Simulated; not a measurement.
# Tl: single points about a listed cell, part 2 of 2

A set of self-consistent runs on Tl under moves of single atoms, further strains and shifts, distortions that keep the symmetry, to map its energy surface near the listed cell.

DFT PBEsol, scalar-relativistic, plane waves, PAW. Earlier steps stand in the parts before.

### 6 One atom moved

The change: atom 2 (Tl) moved by 0.09 Å.

Input file input.yaml:

```yaml
crystal:
  lattice:
    - [3.4559983565, 0.0, 0.0]
    - [-1.7279991783, 2.9929823722, 0.0]
    - [0.0, 0.0, 5.525]
  atoms:
    - { symbol: Tl, position: [0.3333333333, 0.6666666667, 0.25] }
    - { symbol: Tl, position: [0.6907165166, 0.3373126417, 0.7583837104] }
basis:
  ecutwfc: 420
kpoints:
  mp_grid: { grid: [12, 12, 8] }
hamiltonian:
  xc: pbesol
scf:
  occupations: { method: gaussian, width: 0.1 }
output:
  forces: true
  stress: true
  eigenvalues: true
  populations: true
```

Command:

```bash
dft run input.yaml --threads 1 --pin off --max-ram 1331MiB --backend cpu --events-out ev --progress --plain --runs-dir out
```

Log, cut to the lines that bear on the results:

```text
Warning: RAYON_NUM_THREADS=1 ignored (pool sized by the plan → 1); use --threads N
[...]
Pseudopotentials: kind: paw
Pseudopotential: Tl, paw, valence charge 13, recommended cutoff 420 eV (normal), Tl.paw
Functional definition: PBEsol
[...]
Crystal: 2 atoms, lattice volume = 57.149 Å³
Basis set: ecut = 420 eV, 1105 PW (Γ), exchange–correlation on 48×48×80 points (8 copies of the dense FFT grid, shifted against one another)
Bands: 17, of which v1, the nominal top of the filled ones, is band 13 counted from 1 (12 counted from 0)
Symmetry: 2 space group operations
Space group: P-1 (ITA 2), of the structure as read, at distance tolerance 3.9e-5 Å
k-points: 580 of 1152
[...]
SCF iter   1: F=—  HF=-22591.350772 eV  |F-HF|=—  |Δ(HF+E_count)|=         —  Δρ=2.62e-3  dr2=4.58e-3  ethr=1.77e-3  ⟨swp⟩=5.8  Hψ=48006  notcnv=0
[...]
SCF iter   6: F=-22591.347004 eV  HF=-22591.347004 eV  |F-HF|=1.50e-9  |Δ(HF+E_count)|=   9.87e-9  Δρ=3.92e-6  dr2=7.91e-9  ethr=3.85e-10  ⟨swp⟩=4.4  Hψ=29890  notcnv=0
[...]
SCF converged after 6 iterations
Free energy (F): -22591.347004 eV
[...]
E sigma→0 (E₀):  -22591.344956 eV
Entropy (-TS):   -0.004097 eV (-2.048 meV/atom)
Fermi energy:    10.255518 eV
[...]
--- Forces (eV/Å), atoms counted from 1 ---
  atom   1  Tl     0.02074962     0.00502441     0.13407714
  atom   2  Tl    -0.02074962    -0.00502441    -0.13407714
[...]
--- Stress (GPa, compression-positive) ---
        0.113682       0.112351       0.024567
        0.112351       0.084204       0.005314
        0.024567       0.005314      -0.098615
  P = ⅓ Tr σ = 0.0331 GPa (0.331 kbar)
--- Band table (eV; the first three rows and the last of 580) ---
  k-point 0: bands = ["-1.5269", "-1.2970", "-1.2731", "-1.2660", "-1.2224", "-1.2140", "-1.1725", "-1.1209", "-0.8362", "-0.7858", "0.1639", "5.1309", "7.3630", "18.0843", "18.3328", "20.0923", "20.4313"]
[...]
--- Löwdin populations: 2 sites ---
  site symbol       q [e]
     0     Tl     12.9808
     1     Tl     12.9808
  spilling = 0.001478 (of n_electrons = 26.000000)
```

Run time: 34 s. Hardware: 1 thread of an Arm CPU, shared host; peak memory 0.64 GiB.

Per atom:

| atom | Löwdin electrons |
| --- | --- |
| Tl1 | 12.98 |
| Tl2 | 12.98 |

### 7 A single atom displaced

The change: atom 2 (Tl) moved by 0.15 Å.

input.yaml: that of step 6 with these lines changed.

```diff
@@ -7,3 +7,3 @@
     - { symbol: Tl, position: [0.3333333333, 0.6666666667, 0.25] }
-    - { symbol: Tl, position: [0.6907165166, 0.3373126417, 0.7583837104] }
+    - { symbol: Tl, position: [0.6424146253, 0.3561834512, 0.7407366516] }
 basis:
```

Command:

```bash
dft run input.yaml --threads 1 --pin off --max-ram 1331MiB --backend cpu --events-out ev --progress --plain --runs-dir out
```

Log, cut to the lines that bear on the results:

```text
Warning: RAYON_NUM_THREADS=1 ignored (pool sized by the plan → 1); use --threads N
[...]
[... 3 set-up lines as earlier in the session ...]
[...]
Crystal: 2 atoms, lattice volume = 57.149 Å³
Basis set: ecut = 420 eV, 1105 PW (Γ), exchange–correlation on 48×48×80 points (8 copies of the dense FFT grid, shifted against one another)
Bands: 17, of which v1, the nominal top of the filled ones, is band 13 counted from 1 (12 counted from 0)
[... 2 set-up lines as earlier in the session ...]
k-points: 580 of 1152
[...]
SCF iter   1: F=—  HF=-22591.347860 eV  |F-HF|=—  |Δ(HF+E_count)|=         —  Δρ=2.63e-3  dr2=4.61e-3  ethr=1.77e-3  ⟨swp⟩=5.8  Hψ=48281  notcnv=0
[...]
SCF iter   6: F=-22591.344107 eV  HF=-22591.344107 eV  |F-HF|=1.66e-9  |Δ(HF+E_count)|=   1.38e-8  Δρ=3.95e-6  dr2=8.02e-9  ethr=3.85e-10  ⟨swp⟩=4.5  Hψ=30036  notcnv=0
[...]
SCF converged after 6 iterations
Free energy (F): -22591.344107 eV
[...]
E sigma→0 (E₀):  -22591.342303 eV
Entropy (-TS):   -0.003608 eV (-1.804 meV/atom)
Fermi energy:    10.255996 eV
[...]
--- Forces (eV/Å), atoms counted from 1 ---
  atom   1  Tl    -0.04099643     0.02310364    -0.14983383
  atom   2  Tl     0.04099643    -0.02310364     0.14983383
[...]
--- Stress (GPa, compression-positive) ---
        0.190948      -0.187804       0.048950
       -0.187804      -0.017228      -0.027505
        0.048950      -0.027505       0.010108
  P = ⅓ Tr σ = 0.0613 GPa (0.613 kbar)
--- Band table (eV; the first three rows and the last of 580) ---
  k-point 0: bands = ["-1.5289", "-1.3125", "-1.2732", "-1.2648", "-1.2278", "-1.2139", "-1.1822", "-1.0982", "-0.8589", "-0.7693", "0.1619", "5.1335", "7.3625", "17.9989", "18.4439", "19.9511", "20.4273"]
[...]
--- Löwdin populations: 2 sites ---
  site symbol       q [e]
     0     Tl     12.9808
     1     Tl     12.9808
  spilling = 0.001479 (of n_electrons = 26.000000)
```

It took 34 s on 1 thread of an Arm CPU, shared host; peak memory 0.64 GiB.

Per atom:

| atom | Löwdin electrons |
| --- | --- |
| Tl1 | 12.98 |
| Tl2 | 12.98 |

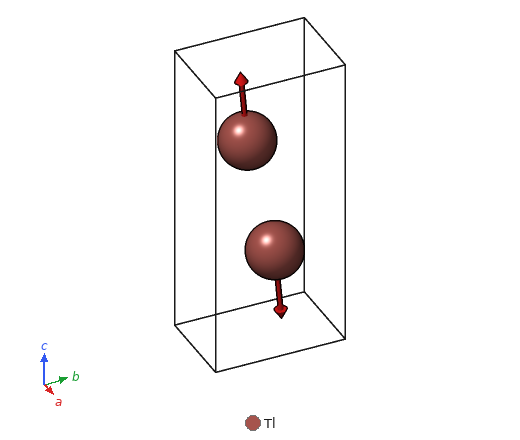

The distorted cell with the forces as red arrows; the longest stands for 0.16 eV/Å.

### 8 A distortion of lower symmetry

Against the listed cell: strain xx, yy, zz, yz, xz, xy = -1.5, -1.2, +4.7, +0.0, +0.6, +0.0 %; atoms moved by 0.15 Å root mean square, at most 0.15 Å.

Input file input.yaml:

```yaml
crystal:
  lattice:
    - [3.4054716605, 0.0, 0.0202175904]
    - [-1.7027358303, 2.9580841977, -0.0101087952]
    - [0.03232125, 0.0, 5.7839015]
  atoms:
    - { symbol: Tl, position: [0.3583919506, 0.7167839014, 0.25] }
    - { symbol: Tl, position: [0.6416080494, 0.2832160986, 0.75] }
basis:
  ecutwfc: 420
kpoints:
  mp_grid: { grid: [12, 12, 6] }
hamiltonian:
  xc: pbesol
scf:
  occupations: { method: gaussian, width: 0.1 }
output:
  forces: true
  stress: true
  eigenvalues: true
  populations: true
```

Command:

```bash
dft run input.yaml --threads 1 --pin off --max-ram 1331MiB --backend cpu --events-out ev --progress --plain --runs-dir out
```

Log, cut to the lines that bear on the results:

```text
Warning: RAYON_NUM_THREADS=1 ignored (pool sized by the plan → 1); use --threads N
[...]
[... 3 set-up lines as earlier in the session ...]
[...]
Crystal: 2 atoms, lattice volume = 58.263 Å³
Basis set: ecut = 420 eV, 1135 PW (Γ), exchange–correlation on 48×48×80 points (8 copies of the dense FFT grid, shifted against one another)
Bands: 17, of which v1, the nominal top of the filled ones, is band 13 counted from 1 (12 counted from 0)
[... 1 set-up line as earlier in the session ...]
Space group: C2/c (ITA 15), of the structure as read, at distance tolerance 3.9e-5 Å
k-points: 242 of 864
[...]
SCF iter   1: F=—  HF=-22591.330162 eV  |F-HF|=—  |Δ(HF+E_count)|=         —  Δρ=2.68e-3  dr2=4.93e-3  ethr=1.77e-3  ⟨swp⟩=5.8  Hψ=19930  notcnv=0
[...]
SCF iter   6: F=-22591.326329 eV  HF=-22591.326329 eV  |F-HF|=5.48e-9  |Δ(HF+E_count)|=   4.42e-8  Δρ=5.05e-6  dr2=1.11e-8  ethr=3.85e-10  ⟨swp⟩=4.8  Hψ=13540  notcnv=0
[...]
SCF converged after 6 iterations
Free energy (F): -22591.326329 eV
[...]
E sigma→0 (E₀):  -22591.323470 eV
Entropy (-TS):   -0.005719 eV (-2.859 meV/atom)
Fermi energy:    9.966340 eV
[...]
--- Forces (eV/Å), atoms counted from 1 ---
  atom   1  Tl     0.00000000    -0.05384353     0.00000000
  atom   2  Tl    -0.00000000     0.05384353     0.00000000
[...]
--- Stress (GPa, compression-positive) ---
       -0.192945      -0.000000      -0.031729
       -0.000000       0.657169      -0.000000
       -0.031729      -0.000000      -2.126806
  P = ⅓ Tr σ = -0.5542 GPa (-5.542 kbar)
--- Band table (eV; the first three rows and the last of 242) ---
  k-point 0: bands = ["-1.7734", "-1.6571", "-1.5437", "-1.5236", "-1.5062", "-1.4725", "-1.4124", "-1.2691", "-1.1757", "-1.0433", "0.0185", "4.3007", "6.9816", "18.1809", "19.0349", "19.3031", "19.7939"]
[...]
--- Löwdin populations: 2 sites ---
  site symbol       q [e]
     0     Tl     12.9816
     1     Tl     12.9816
  spilling = 0.001415 (of n_electrons = 26.000000)
```

Run time: 13 s. Hardware: 1 thread of an Arm CPU, shared host; peak memory 0.43 GiB.

Per atom:

| atom | Löwdin electrons |
| --- | --- |
| Tl1 | 12.98 |
| Tl2 | 12.98 |

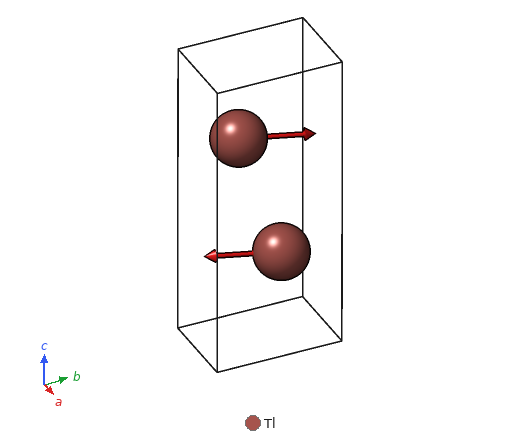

The distorted cell with the forces as red arrows; the longest stands for 0.05 eV/Å.

### 9 A distortion that keeps the symmetry

What differs from the listed cell: strain xx, yy, zz, yz, xz, xy = +0.3, +0.3, +9.3, +0.0, +0.0, +0.0 %.

Input file input.yaml:

```yaml
crystal:
  lattice:
    - [3.4661244317, 0.0, 0.0]
    - [-1.7330622159, 3.0017518106, 0.0]
    - [0.0, 0.0, 6.03843825]
  atoms:
    - { symbol: Tl, position: [0.3333333333, 0.6666666667, 0.25] }
    - { symbol: Tl, position: [0.6666666667, 0.3333333333, 0.75] }
basis:
  ecutwfc: 420
kpoints:
  mp_grid: { grid: [15, 15, 8] }
hamiltonian:
  xc: pbesol
scf:
  occupations: { method: gaussian, width: 0.1 }
output:
  forces: true
  stress: true
  eigenvalues: true
```

Command:

```bash
dft run input.yaml --threads 1 --pin off --max-ram 1331MiB --backend cpu --events-out ev --progress --plain --runs-dir out
```

Log, cut to the lines that bear on the results:

```text
Warning: RAYON_NUM_THREADS=1 ignored (pool sized by the plan → 1); use --threads N
[...]
[... 3 set-up lines as earlier in the session ...]
[...]
Crystal: 2 atoms, lattice volume = 62.827 Å³
Basis set: ecut = 420 eV, 1239 PW (Γ), exchange–correlation on 48×48×90 points (8 copies of the dense FFT grid, shifted against one another)
Bands: 17, of which v1, the nominal top of the filled ones, is band 13 counted from 1 (12 counted from 0)
[... 2 set-up lines as earlier in the session ...]
k-points: 135 of 1800
[...]
SCF iter   1: F=—  HF=-22591.279992 eV  |F-HF|=—  |Δ(HF+E_count)|=         —  Δρ=2.46e-3  dr2=4.55e-3  ethr=1.77e-3  ⟨swp⟩=5.9  Hψ=11091  notcnv=0
[...]
SCF iter   6: F=-22591.276271 eV  HF=-22591.276271 eV  |F-HF|=2.38e-8  |Δ(HF+E_count)|=   2.54e-8  Δρ=9.61e-6  dr2=4.33e-8  ethr=3.85e-10  ⟨swp⟩=4.6  Hψ=7283  notcnv=0
[...]
SCF converged after 6 iterations
Free energy (F): -22591.276271 eV
[...]
E sigma→0 (E₀):  -22591.273468 eV
Entropy (-TS):   -0.005606 eV (-2.803 meV/atom)
Fermi energy:    8.928223 eV
[...]
--- Forces (eV/Å), atoms counted from 1 ---
  atom   1  Tl    -0.00000000    -0.00000000     0.00000000
  atom   2  Tl     0.00000000     0.00000000     0.00000000
[...]
--- Stress (GPa, compression-positive) ---
       -2.055566       0.000000       0.000000
        0.000000      -2.055566       0.000000
        0.000000       0.000000      -3.841120
  P = ⅓ Tr σ = -2.6508 GPa (-26.508 kbar)
--- Band table (eV; the first three rows and the last of 135) ---
  k-point 0: bands = ["-2.6611", "-2.5653", "-2.4820", "-2.4820", "-2.4527", "-2.4527", "-2.2987", "-2.2987", "-2.1141", "-2.1141", "-0.5113", "3.0544", "6.2148", "17.1818", "17.2997", "17.2997", "18.9458"]
[...]
```

Wall time 7.4 s (1 thread of an Arm CPU, shared host); peak memory 0.38 GiB.

### 10 Summary of results

What follows sums up all 2 parts.

| step | case | energy (meV/atom) | pressure (GPa) | largest force (eV/Å) | gap on the mesh (eV) |
| --- | --- | --- | --- | --- | --- |
| 2 | one atom moved | +0.0 | 0.3 | 0.42 | 0.00 |
| 3 | a change within the space group | +17.3* | -3.0 | 0.00 | 0.00 |
| 4 | a change within the space group | +29.5* | -3.3 | 0.00 | 0.00 |
| 5 | a change within a subgroup | +37.7 | 5.9 | 0.05 | 0.00 |
| 6 | one atom moved | -13.6 | 0.0 | 0.14 | 0.00 |
| 7 | a single atom displaced | -12.2 | 0.1 | 0.16 | 0.00 |
| 8 | a distortion of lower symmetry | -2.8* | -0.6 | 0.05 | 0.00 |
| 9 | a distortion that keeps the symmetry | +22.2* | -2.7 | 0.00 | 0.00 |

Energies are counted from step 2, with the smearing taken to zero; a star marks another k mesh, which can shift energies by itself, so starred rows don't rank against the others. A gap of 0.00 means none on the mesh at this level.

**Reading.** Among the distorted cells of the listed formula and level the largest force, 0.42 eV/Å, comes in step 2, shared by 2 atoms. The pressure is 5.9 GPa in the smallest cell and -3.3 GPa in the largest; between them shape and moved atoms count too. The distorted cells of the listed formula and level show no gap on the mesh. Spin-orbit coupling is left out for Tl.
